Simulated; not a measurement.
# CH₄O₂Si: a few dozen steps of dynamics

What does CH₄O₂Si do in its first 15 fs with a Langevin thermostat, with the temperature set to 300 K?

Computed with an electronic-structure code, Gaussian basis. Level: BLYP/6-31G* with D3(BJ) with three-body dispersion.

## Step 1: The geometry

An earlier PBE0-D4 in a triple-zeta def2 set relaxation fixed the geometry.

SMILES `C1O[SiH2]O1`, 8 atoms, charge 0, spin multiplicity 1.

Atoms are counted from 1 here; the program's logs count them from 0.

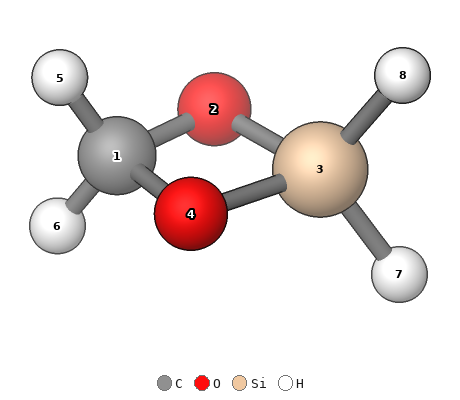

The structure; carbon grey, oxygen red, silicon light orange, hydrogen white; atoms are numbered from 1 in the order of the file.

## Step 2: The run

in.yaml reads:

```yaml
crystal:
  periodic: [false, false, false]
  atoms:
    - {symbol: C, position_ang: [-0.167394, 1.020299, -0.334531]}
    - {symbol: O, position_ang: [-0.759555, 0.297085, 0.747529]}
    - {symbol: Si, position_ang: [0.184951, -1.003077, 0.310556]}
    - {symbol: O, position_ang: [0.721664, 0.038370, -0.872991]}
    - {symbol: H, position_ang: [-0.922339, 1.312470, -1.071227]}
    - {symbol: H, position_ang: [0.384982, 1.891564, 0.031264]}
    - {symbol: H, position_ang: [1.202302, -1.418201, 1.306733]}
    - {symbol: H, position_ang: [-0.552412, -2.195610, -0.173035]}
basis:
  gaussian: {orbitals: "6-31G*"}
hamiltonian: {xc: {name: BLYP}, dispersion: d3bjatm}
md: {timestep: 0.5 fs, n_steps: 30, ensemble: nvt_langevin, temperature: 300, initial_velocities: maxwell_boltzmann, friction: 0.01, seed: 226}
```

The run is started by

```bash
$ dft run in.yaml --threads 2 --pin off --events-out ev --progress --plain --max-ram 4352MiB
```

Standard output:

```text
Functional definition: BLYP
  name "BLYP"
  cite "Becke, Phys. Rev. A 38, 3098 (1988) doi:10.1103/PhysRevA.38.3098"
  cite "Lee, Yang & Parr, Phys. Rev. B 37, 785 (1988) doi:10.1103/PhysRevB.37.785"
  parameter beta = 0.0042
  parameter a = 0.04918
  parameter b = 0.132
  parameter c = 0.2533
  parameter d = 0.349
  exchange = b88_x(beta = beta)
  correlation = lyp_c(a = a, b = b, c = c, d = d)
819 factors; their error is unknown
mean field evaluation 1: about -13065.1634 eV, gradient 6.4e1 eV
mean field evaluation 2: about -13044.1052 eV, gradient 1.2e2 eV
mean field evaluation 4: about -13072.4653 eV, gradient 3.8e0 eV
mean field evaluation 8: about -13072.4984 eV, gradient 3.4e-2 eV
mean field evaluation 16: about -13072.4309 eV, gradient 1.3e-5 eV
mean field -13072.43089767 eV, -480.4029746773 hartree, gradient 6.9e-6 eV, S^2 0.000000; 0 other end points of the search recorded, 0 dependent functions left out
the calculation of the forces begins
reference -13072.43117901 eV, -480.4029850164 hartree; 20, 20 occupied and 52, 52 virtual orbitals, 819 factors
md step     0: t =     0.00 fs  T =   262.5 K  F+E_penalty+E_count = -13072.72758305 eV  E_kin = 0.271446 eV  (27 SCF iters)
these checks for a lower state are left out or cut short: starts, cluster_reference, orbital_swaps, neighbouring_geometries, increment
819 factors; their error is unknown
mean field -13072.41595776 eV, -480.4024256460 hartree, gradient 1.1e-5 eV, S^2 0.000000; 0 other end points of the search recorded, 0 dependent functions left out
the calculation of the forces begins
reference -13072.41623869 eV, -480.4024359700 hartree; 20, 20 occupied and 52, 52 virtual orbitals, 819 factors
md step     1: t =     0.50 fs  T =   243.9 K  F+E_penalty+E_count = -13072.71273400 eV  E_kin = 0.252206 eV  (28 SCF iters)
these checks for a lower state are left out or cut short: starts, cluster_reference, orbital_swaps, neighbouring_geometries, increment
819 factors; their error is unknown
mean field evaluation 32: about -13072.3922 eV, gradient 1.1e-5 eV
mean field -13072.39219420 eV, -480.4015523512 hartree, gradient 1.1e-5 eV, S^2 0.000000; 0 other end points of the search recorded, 0 dependent functions left out
the calculation of the forces begins
reference -13072.39247479 eV, -480.4015626625 hartree; 20, 20 occupied and 52, 52 virtual orbitals, 819 factors
md step     2: t =     1.00 fs  T =   217.9 K  F+E_penalty+E_count = -13072.68900636 eV  E_kin = 0.225296 eV  (28 SCF iters)
[... from here on, the SCF cycles and remarks between the steps are left out ...]
md step     3: t =     1.50 fs  T =   191.4 K  F+E_penalty+E_count = -13072.66341100 eV  E_kin = 0.197919 eV  (29 SCF iters)
md step     4: t =     2.00 fs  T =   174.3 K  F+E_penalty+E_count = -13072.64061152 eV  E_kin = 0.180277 eV  (29 SCF iters)
md step     5: t =     2.50 fs  T =   166.9 K  F+E_penalty+E_count = -13072.62561227 eV  E_kin = 0.172577 eV  (29 SCF iters)
md step     6: t =     3.00 fs  T =   151.4 K  F+E_penalty+E_count = -13072.62051632 eV  E_kin = 0.156570 eV  (29 SCF iters)
md step     7: t =     3.50 fs  T =   152.6 K  F+E_penalty+E_count = -13072.62062823 eV  E_kin = 0.157796 eV  (30 SCF iters)
md step     8: t =     4.00 fs  T =   176.2 K  F+E_penalty+E_count = -13072.62149175 eV  E_kin = 0.182175 eV  (30 SCF iters)
md step     9: t =     4.50 fs  T =   157.9 K  F+E_penalty+E_count = -13072.61960449 eV  E_kin = 0.163326 eV  (30 SCF iters)
md step    10: t =     5.00 fs  T =   149.2 K  F+E_penalty+E_count = -13072.61358751 eV  E_kin = 0.154266 eV  (29 SCF iters)
md step    11: t =     5.50 fs  T =   136.5 K  F+E_penalty+E_count = -13072.60485297 eV  E_kin = 0.141133 eV  (30 SCF iters)
md step    12: t =     6.00 fs  T =   130.3 K  F+E_penalty+E_count = -13072.59597833 eV  E_kin = 0.134701 eV  (29 SCF iters)
md step    13: t =     6.50 fs  T =   116.1 K  F+E_penalty+E_count = -13072.58827046 eV  E_kin = 0.120058 eV  (29 SCF iters)
md step    14: t =     7.00 fs  T =   112.2 K  F+E_penalty+E_count = -13072.58621017 eV  E_kin = 0.116023 eV  (29 SCF iters)
md step    15: t =     7.50 fs  T =   121.1 K  F+E_penalty+E_count = -13072.59102186 eV  E_kin = 0.125224 eV  (30 SCF iters)
md step    16: t =     8.00 fs  T =   146.6 K  F+E_penalty+E_count = -13072.60155720 eV  E_kin = 0.151599 eV  (29 SCF iters)
md step    17: t =     8.50 fs  T =   183.9 K  F+E_penalty+E_count = -13072.61718194 eV  E_kin = 0.190122 eV  (30 SCF iters)
md step    18: t =     9.00 fs  T =   213.2 K  F+E_penalty+E_count = -13072.63616524 eV  E_kin = 0.220502 eV  (26 SCF iters)
md step    19: t =     9.50 fs  T =   235.9 K  F+E_penalty+E_count = -13072.65608637 eV  E_kin = 0.243923 eV  (29 SCF iters)
md step    20: t =    10.00 fs  T =   271.1 K  F+E_penalty+E_count = -13072.67363352 eV  E_kin = 0.280388 eV  (30 SCF iters)
md step    21: t =    10.50 fs  T =   271.0 K  F+E_penalty+E_count = -13072.68404247 eV  E_kin = 0.280285 eV  (30 SCF iters)
md step    22: t =    11.00 fs  T =   260.6 K  F+E_penalty+E_count = -13072.68549264 eV  E_kin = 0.269511 eV  (30 SCF iters)
md step    23: t =    11.50 fs  T =   244.9 K  F+E_penalty+E_count = -13072.68115102 eV  E_kin = 0.253239 eV  (29 SCF iters)
md step    24: t =    12.00 fs  T =   260.1 K  F+E_penalty+E_count = -13072.67607996 eV  E_kin = 0.268961 eV  (29 SCF iters)
md step    25: t =    12.50 fs  T =   260.6 K  F+E_penalty+E_count = -13072.67381356 eV  E_kin = 0.269459 eV  (29 SCF iters)
md step    26: t =    13.00 fs  T =   268.1 K  F+E_penalty+E_count = -13072.67555206 eV  E_kin = 0.277264 eV  (29 SCF iters)
md step    27: t =    13.50 fs  T =   267.6 K  F+E_penalty+E_count = -13072.68349529 eV  E_kin = 0.276767 eV  (29 SCF iters)
md step    28: t =    14.00 fs  T =   276.5 K  F+E_penalty+E_count = -13072.69342971 eV  E_kin = 0.285972 eV  (29 SCF iters)
md step    29: t =    14.50 fs  T =   296.6 K  F+E_penalty+E_count = -13072.70041985 eV  E_kin = 0.306728 eV  (29 SCF iters)
these checks for a lower state are left out or cut short: starts, cluster_reference, orbital_swaps, neighbouring_geometries, increment
819 factors; their error is unknown
mean field -13072.40966156 eV, -480.4021942647 hartree, gradient 1.4e-5 eV, S^2 0.000000; 0 other end points of the search recorded, 0 dependent functions left out
the calculation of the forces begins
reference -13072.40994326 eV, -480.4022046171 hartree; 20, 20 occupied and 52, 52 virtual orbitals, 819 factors
819 factors; their error is unknown
mean field evaluation 256: about -13072.4758 eV, gradient 1.9e-1 eV
mean field -13072.40966156 eV, -480.4021942647 hartree, gradient 1.4e-5 eV, S^2 0.000000; 1 other end points of the search recorded, 0 dependent functions left out
the calculation of the forces begins
reference -13072.40994326 eV, -480.4022046171 hartree; 20, 20 occupied and 52, 52 virtual orbitals, 819 factors
md step    30: t =    15.00 fs  T =   312.9 K  F+E_penalty+E_count = -13072.70204336 eV  E_kin = 0.323614 eV  (26 SCF iters)
Total energy: -13072.70232507 eV, -480.4129494503 hartree
Atom 0 at    -0.192215     1.065397    -0.369525 Å, force     0.688003    -1.403519     1.790499 eV/Å
Atom 1 at    -0.816135     0.296235     0.754734 Å, force     0.636456    -0.359234    -0.567853 eV/Å
Atom 2 at     0.197343    -1.055544     0.308843 Å, force    -0.698543     1.424307     0.157703 eV/Å
Atom 3 at     0.802909     0.074818    -0.828927 Å, force    -0.160859     0.215890    -0.026434 eV/Å
Atom 4 at    -0.947445     1.235182    -1.112584 Å, force    -0.457272     0.413494    -0.789834 eV/Å
Atom 5 at     0.289861     1.976045     0.049231 Å, force    -0.114887    -0.200302    -0.403264 eV/Å
Atom 6 at     1.140411    -1.534071     1.372871 Å, force     0.020087     0.007838    -0.116992 eV/Å
Atom 7 at    -0.562320    -2.210299    -0.259215 Å, force     0.087014    -0.098474    -0.043824 eV/Å
Dipole moment:     0.024967    -0.100987    -0.020287 e Å
```

Run time: 27 s. Hardware: 2 threads of Arm Neoverse V2, shared host.

## Step 3: The trajectory

Every 2 steps, with energies from the start:

```csv
time (fs),T (K),potential (meV),C1–H5 (Å)
0.0,262,0.0,1.095
1.0,218,38.6,1.066
2.0,174,87.0,1.052
3.0,151,107.1,1.056
4.0,176,106.1,1.076
5.0,149,114.0,1.107
6.0,130,131.6,1.134
7.0,112,141.4,1.153
8.0,147,126.0,1.159
9.0,213,91.4,1.153
10.0,271,53.9,1.131
11.0,261,42.1,1.101
12.0,260,51.5,1.076
13.0,268,52.0,1.062
14.0,277,34.2,1.062
15.0,313,25.5,1.073
```

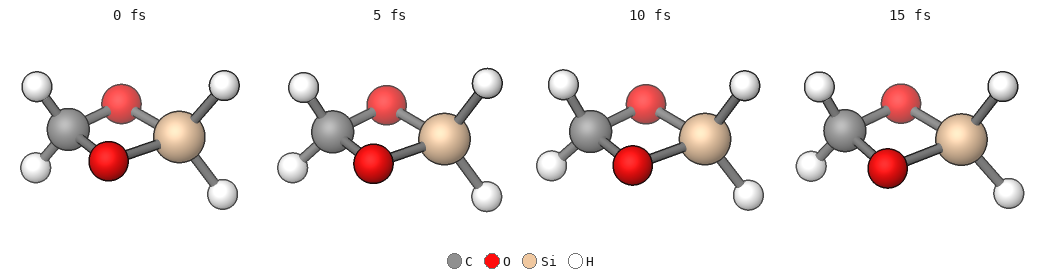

Four frames; sticks are those of the first frame.

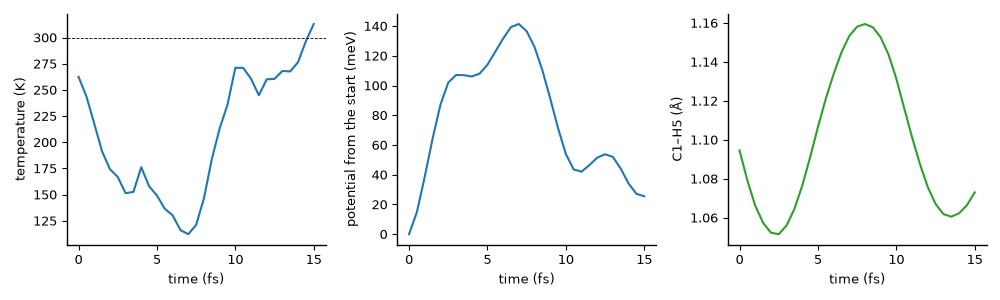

Temperature (the set value dashed), potential energy and the bond that swings most.

Positions (Å) and forces (eV/Å) at 15.0 fs:

```xyz
8

C    -0.192    1.065   -0.370    0.688   -1.404    1.790
O    -0.816    0.296    0.755    0.636   -0.359   -0.568
Si    0.197   -1.056    0.309   -0.699    1.424    0.158
O     0.803    0.075   -0.829   -0.161    0.216   -0.026
H    -0.947    1.235   -1.113   -0.457    0.413   -0.790
H     0.290    1.976    0.049   -0.115   -0.200   -0.403
H     1.140   -1.534    1.373    0.020    0.008   -0.117
H    -0.562   -2.210   -0.259    0.087   -0.098   -0.044
```

## Step 4: What came out

| quantity | value |
| --- | --- |
| length | 30 steps of 0.5 fs |
| temperature, first and last frame | 262, 313 K |
| temperature, second half | mean 243 K, from 121 to 313 K |
| swing of the potential | 141 meV |
| range of C1–H5 | 1.052 to 1.159 Å |

The temperature starts at 262 K and ranges from 112 to 313 K; in so small a system it swings widely. The first value differs from the one set because the log counts other degrees of freedom than the draw of velocities did. C1–H5 swings most, by 0.11 Å; no bond breaks. A run of 15 fs gives no averages.
